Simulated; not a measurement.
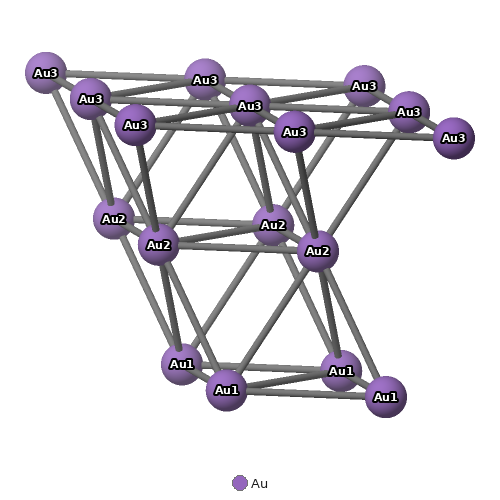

The system is C on an Au(111) slab cut from the Fm-3m phase, its upper half relaxed before the scan (3 atoms of substrate and one adsorbate in a 1 × 1 cell); the picture shows it without the atoms that are moved over the map. C is moved along a line over the surface and along the normal, above a rigid substrate. Coordinates scanned: (1) position of C4 along the long diagonal of the hexagonal surface cell, from above Au3; (2) height of C4 above the plane of Au3. Grid: 9 × 8 points. At 10 points there is no value (left out of the scan, as a rule where atoms come close). Points are written as (first, second). Energies are in eV, from the lowest grid point. The runs have no spin polarisation, so an open-shell adsorbate far from the surface lies too high. All numbers below come from an electronic-structure code, DFT PBE, scalar-relativistic, plane waves, PAW. Settings: cutoff 420 eV, k-mesh 9×9×1, gaussian smearing 0.1 eV, no spin polarisation.

Range: position of C4 along the long diagonal of the hexagonal surface cell from 0.00 to 4.53 Å; height of C4 above the plane of Au3 from 0.83 to 3.87 Å.

**Predict the map.**

The lowest grid point is at (3.40 Å, 1.19 Å) [nearest 3 Au at 2.07 Å]. Some other grid points that lie below all their computed neighbours, which need not make them true minima: (0.00 Å, 1.91 Å) [nearest 1 Au at 1.91 Å] (0.63 eV higher). The highest grid point, (0.00 Å, 1.55 Å) [nearest 1 Au at 1.55 Å], lies 2.97 eV above the lowest.

| second ↓, first → | 0.00 | 0.57 | 1.13 | 1.70 | 2.26 | 2.83 | 3.40 | 3.96 | 4.53 |
| --- | --- | --- | --- | --- | --- | --- | --- | --- | --- |
| 3.87 | 2.58 | 2.59 | 2.59 | 2.59 | 2.59 | 2.59 | 2.59 | 2.59 | 2.59 |
| 3.17 | 2.31 | 2.33 | 2.37 | 2.38 | 2.38 | 2.38 | 2.39 | 2.37 | 2.33 |
| 2.67 | 1.74 | 1.82 | 1.96 | 2.01 | 1.99 | 2.00 | 2.02 | 1.97 | 1.83 |
| 2.27 | 1.03 | 1.19 | 1.45 | 1.54 | 1.50 | 1.50 | 1.54 | 1.45 | 1.20 |
| 1.91 | 0.63 | 0.76 | 0.93 | 0.98 | 0.95 | 0.95 | 0.96 | 0.93 | 0.76 |
| 1.55 | 2.97 | 1.95 | 0.69 | 0.36 | 0.47 | 0.44 | 0.30 | 0.67 | 1.96 |
| 1.19 | – | – | 1.97 | 0.14 | 0.66 | 0.60 | 0.00 | 1.91 | – |
| 0.83 | – | – | – | 0.88 | – | – | 0.72 | – | – |

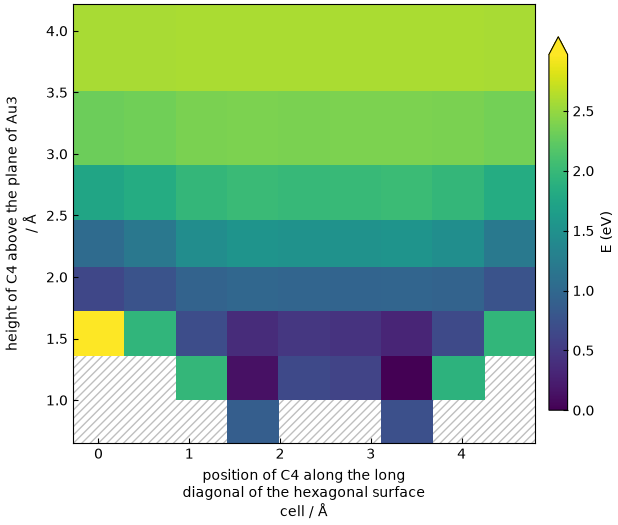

The picture shows one coloured cell a grid point, one colour for all values above the top of the scale, hatched blanks where no value was computed.

Time for the 62 points that were run: 9.1 min on 1 thread of Intel(R) Xeon(R) Platinum 8488C (Sapphire Rapids), with other jobs on the host.
